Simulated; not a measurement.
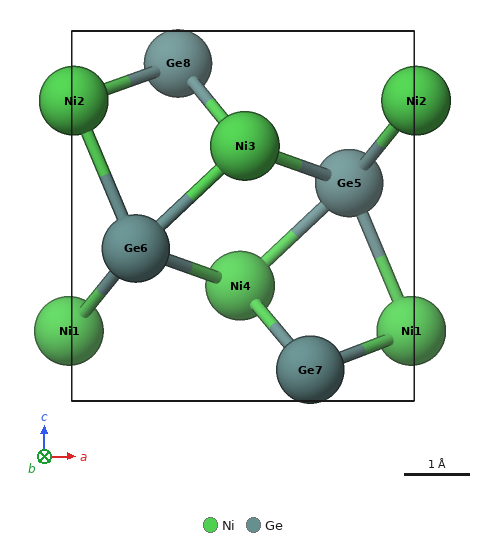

**Figure 1.** The input geometry (ball-and-stick view of the cell of the calculation, along the b axis; atoms are numbered from 1 in the order of the input). An atom can appear more than once, as a periodic image. Near neighbours in the periodic cell (some may lie outside the picture): Ni has 6 Ge at 2.27 to 2.49 Å; Ge has 6 Ni at 2.27 to 2.49 Å.

## Geometry relaxation, with input and output: NiGe (part 1 of 2)

System: NiGe (8 atoms in the cell).
Method: DFT PBEsol, scalar-relativistic, plane waves, PAW, no spin polarisation.

The structure derives from an entry of the Crystallography Open Database. It belongs to a series of runs on one base structure; here: atom 7 moved 0.06 A; relaxed back. Figures and captions count atoms from 1; the log counts them from 0 in places.

Output
```
Engine: dft, x86_64-unknown-linux-gnu
Pseudopotentials: kind: paw
Pseudopotential: Ni, paw, valence charge 18, recommended cutoff 420 eV (normal), Ni.paw
Pseudopotential: Ge, paw, valence charge 14, recommended cutoff 420 eV (normal), Ge.paw
Functional definition: PBEsol
  exchange = pbesol_x
  correlation = pbesol_c
Crystal: 8 atoms, lattice volume = 104.852 Å³
Basis set: ecut = 420 eV, 2045 PW (Γ), exchange–correlation on 72×48×80 points (8 copies of the dense FFT grid, shifted against one another)
Bands: 77, of which v1, the nominal top of the filled ones, is band 64 counted from 1 (63 counted from 0)
Symmetry: 1 space group operations
Space group: P1 (ITA 1), of the structure as read, at distance tolerance 4.7e-5 Å
k-points: 184 of 360 (time reversal used)
Non-local potential: Ni, projectors of the file, l = 0: 3, l = 1: 2, l = 2: 3, l = 3: 1
Non-local potential: Ge, projectors of the file, l = 0: 2, l = 1: 2, l = 2: 3, l = 3: 1
PAW form: soft (Blöchl's): semilocal exchange-correlation on the pseudo side does not see the compensation charge
PAW frozen core: Ni, regenerated for the run's functional, and the local potential with it (the file was generated under x = pbe(κ = 0.804, μ = 0.2195149727645171), c = pbe(β = 0.06672455060314922))
PAW frozen core: Ge, regenerated for the run's functional, and the local potential with it (the file was generated under x = pbe(κ = 0.804, μ = 0.2195149727645171), c = pbe(β = 0.06672455060314922))
PAW one-centre angular grid: Ni, 590 points (default); XC on 64 Gauss nodes
PAW one-centre angular grid: Ge, 590 points (default); XC on 64 Gauss nodes
Initial density: superposition of atomic densities (neutral atoms: chi_scale 0, normalization atom), corrected by the library's trained network
Initial wavefunctions: pseudopotential atomic-orbital guess
Functional: x = pbesol(κ = 0.804, μ = 0.12345679012345678), c = pbesol(β = 0.046)
SCF iter   1: F=—  HF=-40236.878526 eV  |F-HF|=—  |Δ(HF+E_count)|=         —  Δρ=1.95e-2  dr2=2.34e-1  ethr=1.77e-3  ⟨swp⟩=5.1  Hψ=45193  notcnv=0  defer=200
preconditioner: auto → Kerker (q_TF=auto, 2.821 Å⁻¹)  [metal: Δε(μ)=0.019 eV  Ē_g=16.928 eV  σ=0.150 eV  W_gap=0.07  n_scr=38 (ndim 8)  ℏωp=35.5 eV  f_vac=0.000  D(μ)=2.33/eV (n_scr^D=10)]
SCF iter   2: F=—  HF=-40236.848457 eV  |F-HF|=—  |Δ(HF+E_count)|=   3.01e-2  Δρ=5.31e-3  dr2=2.04e-2  ethr=1.83e-4  ⟨swp⟩=2.9  Hψ=27106  notcnv=0  defer=335
SCF iter   3: F=—  HF=-40236.846022 eV  |F-HF|=—  |Δ(HF+E_count)|=   2.44e-3  Δρ=1.39e-3  dr2=1.80e-3  ethr=1.59e-5  ⟨swp⟩=1.1  Hψ=13318  notcnv=0  defer=335
SCF iter   4: F=—  HF=-40236.845680 eV  |F-HF|=—  |Δ(HF+E_count)|=   3.41e-4  Δρ=2.52e-4  dr2=8.89e-5  ethr=1.41e-6  ⟨swp⟩=2.5  Hψ=22109  notcnv=0  defer=335
SCF iter   5: F=—  HF=-40236.845708 eV  |F-HF|=—  |Δ(HF+E_count)|=   2.78e-5  Δρ=1.59e-4  dr2=1.79e-5  ethr=6.94e-8  ⟨swp⟩=2.0  Hψ=22381  notcnv=0  defer=335
SCF iter   6: F=—  HF=-40236.845707 eV  |F-HF|=—  |Δ(HF+E_count)|=   6.33e-7  Δρ=4.72e-5  dr2=3.24e-6  ethr=1.40e-8  ⟨swp⟩=2.0  Hψ=16966  notcnv=0  defer=335
SCF iter   7: F=—  HF=-40236.845707 eV  |F-HF|=—  |Δ(HF+E_count)|=   7.33e-7  Δρ=1.39e-5  dr2=3.62e-7  ethr=2.53e-9  ⟨swp⟩=2.0  Hψ=17500  notcnv=0  defer=335
SCF iter   8: F=-40236.845707 eV  HF=-40236.845707 eV  |F-HF|=1.10e-8  |Δ(HF+E_count)|=   8.74e-8  Δρ=3.56e-6  dr2=1.66e-8  ethr=7.81e-11  ⟨swp⟩=8.7  Hψ=61706  notcnv=0
SCF 1 converged in 8 iterations: F = -40236.845707 eV  dr2 = 1.66e-8
  greatest PAW one-centre occupation: 1.001 electrons in one spin orbital (limit 2), on the Ni atom at site 1 (counted from 0), in its partial waves of l = 1
relax step   1: F+E_penalty+E_count = -40236.84570660 eV  Δ(F+E_penalty+E_count) = +0.000e0 eV  max|allowed force component| = 6.243e-1 eV/Å  Δτ_max = 0.0000 Å  P = +0.297 GPa  Ω = 104.852 Å³  (8 SCF iters, dr2 threshold 1.00e-7 eV, accepted)
Crystal: 8 atoms, lattice volume = 104.844 Å³
Initial density: handed on by an earlier stage of this run
Initial wavefunctions: those handed on with the density
iter 1 solved again at ethr=6.20e-7 eV; its pass at ethr=3.10e-3 eV (dr2=7.93e-4 eV) is discarded
SCF iter   1: F=—  HF=-40236.861606 eV  |F-HF|=—  |Δ(HF+E_count)|=         —  Δρ=1.22e-3  dr2=7.88e-4  ethr=6.20e-7  ⟨swp⟩=2.0  Hψ=56518  notcnv=0
preconditioner: auto → Kerker (q_TF=auto, 2.821 Å⁻¹)  [metal: Δε(μ)=0.013 eV  Ē_g=16.967 eV  σ=0.150 eV  W_gap=0.05  n_scr=38 (ndim 8)  ℏωp=35.5 eV  f_vac=0.000  D(μ)=2.34/eV (n_scr^D=10)]
SCF iter   2: F=—  HF=-40236.861515 eV  |F-HF|=—  |Δ(HF+E_count)|=   9.10e-5  Δρ=6.66e-4  dr2=3.28e-4  ethr=6.16e-7  ⟨swp⟩=1.0  Hψ=14168  notcnv=0
SCF iter   3: F=—  HF=-40236.861440 eV  |F-HF|=—  |Δ(HF+E_count)|=   7.44e-5  Δρ=1.19e-4  dr2=2.15e-5  ethr=2.56e-7  ⟨swp⟩=2.4  Hψ=18971  notcnv=0
SCF iter   4: F=—  HF=-40236.861434 eV  |F-HF|=—  |Δ(HF+E_count)|=   6.17e-6  Δρ=7.49e-5  dr2=6.77e-6  ethr=1.68e-8  ⟨swp⟩=2.0  Hψ=21977  notcnv=0
iter 5 did not close the SCF: its close was put off for the readings that it lacked (scf_convergence_deferred on its scf_iter line)
SCF iter   5: F=-40236.861433 eV  HF=-40236.861434 eV  |F-HF|=3.19e-7  |Δ(HF+E_count)|=   5.85e-7  Δρ=1.42e-5  dr2=3.36e-7  ethr=5.29e-9  ⟨swp⟩=1.2  Hψ=16197  notcnv=0
SCF iter   6: F=-40236.861433 eV  HF=-40236.861434 eV  |F-HF|=7.69e-8  |Δ(HF+E_count)|=   4.49e-8  Δρ=6.17e-6  dr2=4.23e-8  ethr=2.62e-10  ⟨swp⟩=3.5  Hψ=51601  notcnv=0
SCF 2 converged in 6 iterations: F = -40236.861433 eV  dr2 = 4.23e-8
relax step   2: F+E_penalty+E_count = -40236.86143343 eV  Δ(F+E_penalty+E_count) = -1.573e-2 eV  max|allowed force component| = 3.151e-1 eV/Å  Δτ_max = 0.0235 Å  P = +0.165 GPa  Ω = 104.844 Å³  energy of the carried Pulay correction = +2.605e-6 eV  (6 SCF iters, dr2 threshold 8.00e-7 eV, accepted)
Crystal: 8 atoms, lattice volume = 104.862 Å³
Basis set: ecut = 420 eV, 2053 PW (Γ), exchange–correlation on 72×48×80 points (8 copies of the dense FFT grid, shifted against one another)
iter 1 solved again at ethr=1.28e-6 eV; its pass at ethr=3.10e-3 eV (dr2=1.63e-3 eV) is discarded
SCF iter   1: F=—  HF=-40236.868297 eV  |F-HF|=—  |Δ(HF+E_count)|=         —  Δρ=1.57e-3  dr2=1.59e-3  ethr=1.28e-6  ⟨swp⟩=2.0  Hψ=58154  notcnv=0
preconditioner: auto → Kerker (q_TF=auto, 2.820 Å⁻¹)  [metal: Δε(μ)=0.009 eV  Ē_g=16.960 eV  σ=0.150 eV  W_gap=0.03  n_scr=38 (ndim 8)  ℏωp=35.5 eV  f_vac=0.000  D(μ)=2.33/eV (n_scr^D=10)]
SCF iter   2: F=—  HF=-40236.868046 eV  |F-HF|=—  |Δ(HF+E_count)|=   2.50e-4  Δρ=8.78e-4  dr2=6.57e-4  ethr=1.24e-6  ⟨swp⟩=1.0  Hψ=14168  notcnv=0
SCF iter   3: F=—  HF=-40236.867869 eV  |F-HF|=—  |Δ(HF+E_count)|=   1.78e-4  Δρ=1.49e-4  dr2=3.15e-5  ethr=5.13e-7  ⟨swp⟩=2.0  Hψ=18577  notcnv=0
SCF iter   4: F=—  HF=-40236.867859 eV  |F-HF|=—  |Δ(HF+E_count)|=   9.48e-6  Δρ=8.84e-5  dr2=8.10e-6  ethr=2.46e-8  ⟨swp⟩=2.0  Hψ=18683  notcnv=0
iter 5 did not close the SCF: its close was put off for the readings that it lacked (scf_convergence_deferred on its scf_iter line)
SCF iter   5: F=-40236.867858 eV  HF=-40236.867858 eV  |F-HF|=3.55e-7  |Δ(HF+E_count)|=   1.01e-6  Δρ=1.79e-5  dr2=4.86e-7  ethr=6.33e-9  ⟨swp⟩=2.3  Hψ=25768  notcnv=0
SCF iter   6: F=-40236.867858 eV  HF=-40236.867858 eV  |F-HF|=9.82e-8  |Δ(HF+E_count)|=   7.76e-8  Δρ=7.57e-6  dr2=7.36e-8  ethr=3.80e-10  ⟨swp⟩=4.4  Hψ=57030  notcnv=0
SCF 3 converged in 6 iterations: F = -40236.867858 eV  dr2 = 7.36e-8
  greatest PAW one-centre occupation: 1.001 electrons in one spin orbital (limit 2), on the Ni atom at site 3 (counted from 0), in its partial waves of l = 1
relax step   3: F+E_penalty+E_count = -40236.86785811 eV  Δ(F+E_penalty+E_count) = -6.425e-3 eV  max|allowed force component| = 6.477e-3 eV/Å  Δτ_max = 0.0278 Å  P = -0.039 GPa  Ω = 104.862 Å³  energy of the carried Pulay correction = -3.191e-6 eV  (6 SCF iters, dr2 threshold 8.00e-7 eV, accepted)
Crystal: 8 atoms, lattice volume = 104.840 Å³
iter 1 solved again at ethr=3.65e-8 eV; its pass at ethr=3.10e-3 eV (dr2=4.67e-5 eV) is discarded
SCF iter   1: F=—  HF=-40236.867934 eV  |F-HF|=—  |Δ(HF+E_count)|=         —  Δρ=2.44e-4  dr2=4.44e-5  ethr=3.65e-8  ⟨swp⟩=2.0  Hψ=55526  notcnv=0
preconditioner: auto → Kerker (q_TF=auto, 2.821 Å⁻¹)  [metal: Δε(μ)=0.007 eV  Ē_g=16.962 eV  σ=0.150 eV  W_gap=0.02  n_scr=38 (ndim 8)  ℏωp=35.5 eV  f_vac=0.000  D(μ)=2.34/eV (n_scr^D=10)]
SCF iter   2: F=—  HF=-40236.867942 eV  |F-HF|=—  |Δ(HF+E_count)|=   7.64e-6  Δρ=1.32e-4  dr2=1.74e-5  ethr=3.47e-8  ⟨swp⟩=1.0  Hψ=14168  notcnv=0
SCF iter   3: F=—  HF=-40236.867933 eV  |F-HF|=—  |Δ(HF+E_count)|=   8.45e-6  Δρ=3.04e-5  dr2=1.26e-6  ethr=1.36e-8  ⟨swp⟩=2.0  Hψ=18803  notcnv=0
SCF iter   4: F=—  HF=-40236.867933 eV  |F-HF|=—  |Δ(HF+E_count)|=   3.27e-7  Δρ=1.30e-5  dr2=1.42e-7  ethr=9.85e-10  ⟨swp⟩=2.0  Hψ=23204  notcnv=0
iter 5 did not close the SCF: its close was put off for the readings that it lacked (scf_convergence_deferred on its scf_iter line)
SCF iter   5: F=-40236.867933 eV  HF=-40236.867933 eV  |F-HF|=1.32e-8  |Δ(HF+E_count)|=   3.73e-8  Δρ=3.70e-6  dr2=1.27e-8  ethr=1.11e-10  ⟨swp⟩=2.0  Hψ=23487  notcnv=0
SCF iter   6: F=-40236.867933 eV  HF=-40236.867933 eV  |F-HF|=3.87e-9  |Δ(HF+E_count)|=   2.98e-9  Δρ=1.95e-6  dr2=3.46e-9  ethr=9.93e-12  ⟨swp⟩=2.3  Hψ=48202  notcnv=0
SCF 4 converged in 6 iterations: F = -40236.867933 eV  dr2 = 3.46e-9
  greatest PAW one-centre occupation: 1.001 electrons in one spin orbital (limit 2), on the Ni atom at site 2 (counted from 0), in its partial waves of l = 1
relax step   4: F+E_penalty+E_count = -40236.86793281 eV  Δ(F+E_penalty+E_count) = -7.470e-5 eV  max|allowed force component| = 1.294e-3 eV/Å  Δτ_max = 0.0017 Å  P = +0.017 GPa  Ω = 104.840 Å³  energy of the carried Pulay correction = +3.949e-6 eV  (6 SCF iters, dr2 threshold 3.50e-8 eV, accepted)
Initial wavefunctions: pseudopotential atomic-orbital guess (no wavefunctions were taken with the density)
iter 1 solved again at ethr=1.01e-7 eV; its pass at ethr=3.10e-3 eV (dr2=1.29e-4 eV) is discarded
SCF iter   1: F=—  HF=-40236.867907 eV  |F-HF|=—  |Δ(HF+E_count)|=         —  Δρ=1.84e-4  dr2=7.37e-7  ethr=1.01e-7  ⟨swp⟩=3.1  Hψ=84756  notcnv=0
preconditioner: auto → Kerker (q_TF=auto, 2.821 Å⁻¹)  [metal: Δε(μ)=0.007 eV  Ē_g=16.962 eV  σ=0.150 eV  W_gap=0.03  n_scr=38 (ndim 8)  ℏωp=35.5 eV  f_vac=0.000  D(μ)=2.34/eV (n_scr^D=10)]
SCF iter   2: F=—  HF=-40236.867932 eV  |F-HF|=—  |Δ(HF+E_count)|=   2.51e-5  Δρ=9.39e-5  dr2=1.93e-7  ethr=5.76e-10  ⟨swp⟩=1.8  Hψ=17474  notcnv=0
SCF iter   3: F=—  HF=-40236.867937 eV  |F-HF|=—  |Δ(HF+E_count)|=   5.34e-6  Δρ=1.95e-6  dr2=1.99e-9  ethr=1.51e-10  ⟨swp⟩=1.0  Hψ=14168  notcnv=0
iter 4 did not close the SCF: its close was put off for the readings that it lacked (scf_convergence_deferred on its scf_iter line)
SCF iter   4: F=-40236.867937 eV  HF=-40236.867937 eV  |F-HF|=1.09e-10  |Δ(HF+E_count)|=  8.37e-10  Δρ=3.96e-7  dr2=1.79e-10  ethr=1.55e-12  ⟨swp⟩=2.0  Hψ=25029  notcnv=0
iter 5 did not close the SCF: its close was put off for the readings that it lacked (scf_convergence_deferred on its scf_iter line)
SCF iter   5: F=-40236.867937 eV  HF=-40236.867937 eV  |F-HF|=5.82e-11  |Δ(HF+E_count)|=  1.46e-11  Δρ=1.92e-7  dr2=5.45e-11  ethr=1.00e-12  ⟨swp⟩=1.0  Hψ=14168  notcnv=0
iter 6 did not close the SCF: its close was put off for the readings that it lacked (scf_convergence_deferred on its scf_iter line)
SCF iter   6: F=-40236.867937 eV  HF=-40236.867937 eV  |F-HF|=1.46e-11  |Δ(HF+E_count)|=    0.00e0  Δρ=7.98e-8  dr2=1.34e-11  ethr=1.00e-12  ⟨swp⟩=1.0  Hψ=14168  notcnv=0
iter 7 did not close the SCF: its close was put off for the readings that it lacked (scf_convergence_deferred on its scf_iter line)
SCF iter   7: F=-40236.867937 eV  HF=-40236.867937 eV  |F-HF|=0.00e0  |Δ(HF+E_count)|=  1.46e-11  Δρ=3.01e-8  dr2=7.05e-13  ethr=1.00e-12  ⟨swp⟩=1.0  Hψ=14168  notcnv=0
SCF iter   8: F=-40236.867937 eV  HF=-40236.867937 eV  |F-HF|=0.00e0  |Δ(HF+E_count)|=    0.00e0  Δρ=9.62e-9  dr2=1.01e-13  ethr=1.00e-12  ⟨swp⟩=1.5  Hψ=29796  notcnv=0
SCF 5 converged in 8 iterations: F = -40236.867937 eV  dr2 = 1.01e-13
relax step   5: F+E_penalty+E_count = -40236.86793699 eV  Δ(F+E_penalty+E_count) = -4.182e-6 eV  max|allowed force component| = 1.322e-3 eV/Å  Δτ_max = 0.0000 Å  P = +0.017 GPa  Ω = 104.840 Å³  stress off target by 3.07e-2 GPa  SCF on the basis re-selected at this cell (its energy is not comparable with the rows above)  (8 SCF iters)
```

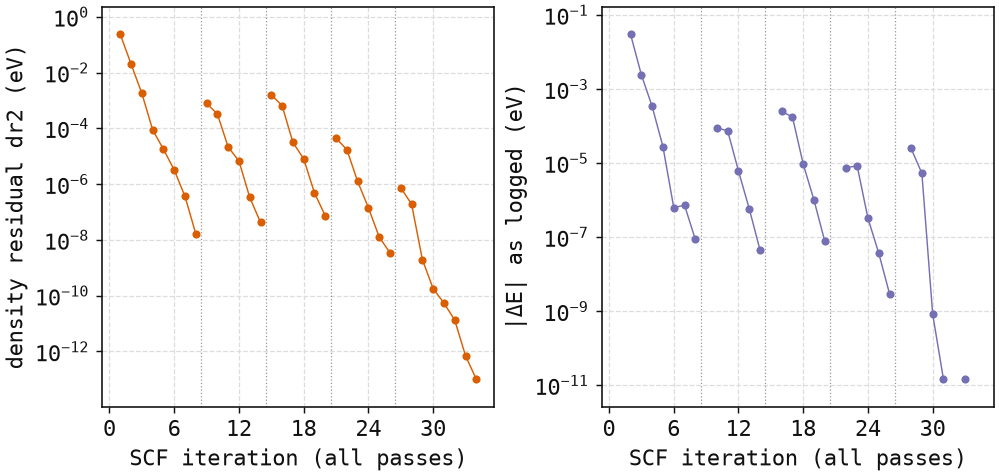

**Figure 2.** Convergence of the self-consistent field: density residual dr2 and size of the energy change against the SCF iteration. The dotted lines part the SCF passes of the relaxation: geometry steps, rejected trials and re-solves on a re-selected basis. The 5 passes take 6 to 8 iterations each, 34 in all.

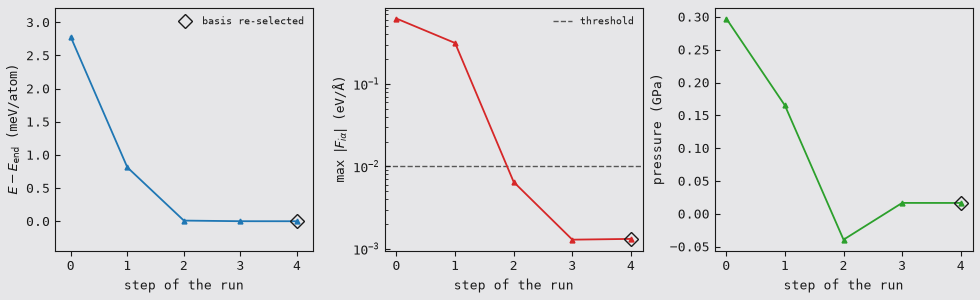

**Figure 3.** Progress of the relaxation, step by step (the first geometry is step 0 here and step 1 in the log).

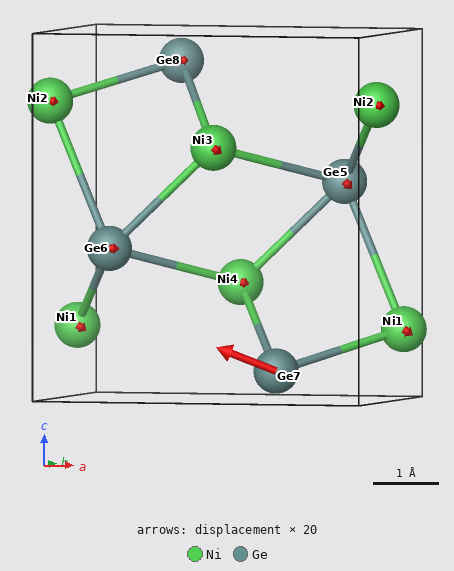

**Figure 4.** The starting structure with the displacements (without the part carried along by the change of the cell) as red arrows, magnified 20 times (ball-and-stick view of the cell of the calculation, seen at an oblique angle). Ge7 moves most relative to the cell: 0.051 Å. By element the largest moves are Ge 0.051 Å, Ni 0.009 Å. The drawn cell changes at constant volume: a 5.311 → 5.335 Å (+0.5 %), b 3.440 → 3.428 Å (−0.3 %), c 5.739 → 5.732 Å (−0.1 %). Among the contacts that change: Ni2–Ge7 2.269 → 2.323 Å, Ni4–Ge7 2.431 → 2.381 Å, Ni1–Ge7 2.389 → 2.431 Å. The space group (tolerance 0.01 Å) goes from P1 (No. 1) to Pnma (No. 62). After 3 geometry steps the energy has fallen by 2.8 meV per atom. Largest force component: 0.62 eV/Å at the start, 0.0013 eV/Å at the end. The pressure goes from 0.30 to 0.02 GPa. A last SCF at the same geometry on a re-selected plane-wave basis shifts the energy by next to nothing (0.0 meV per atom). (Atoms are counted from 1 in the order of the input.)

Run time: the PBEsol cell relaxation behind this (8 atoms in its input) took 3.4 min on 2 threads of Intel Xeon 6975P-C (Granite Rapids), with a peak memory of 1.3 GiB. The command was `dft run input.yaml --threads 2 --pin off --max-ram 5120MiB --backend cpu --events-out ev --progress --plain --runs-dir out`. The host was shared, and the program was a development build.
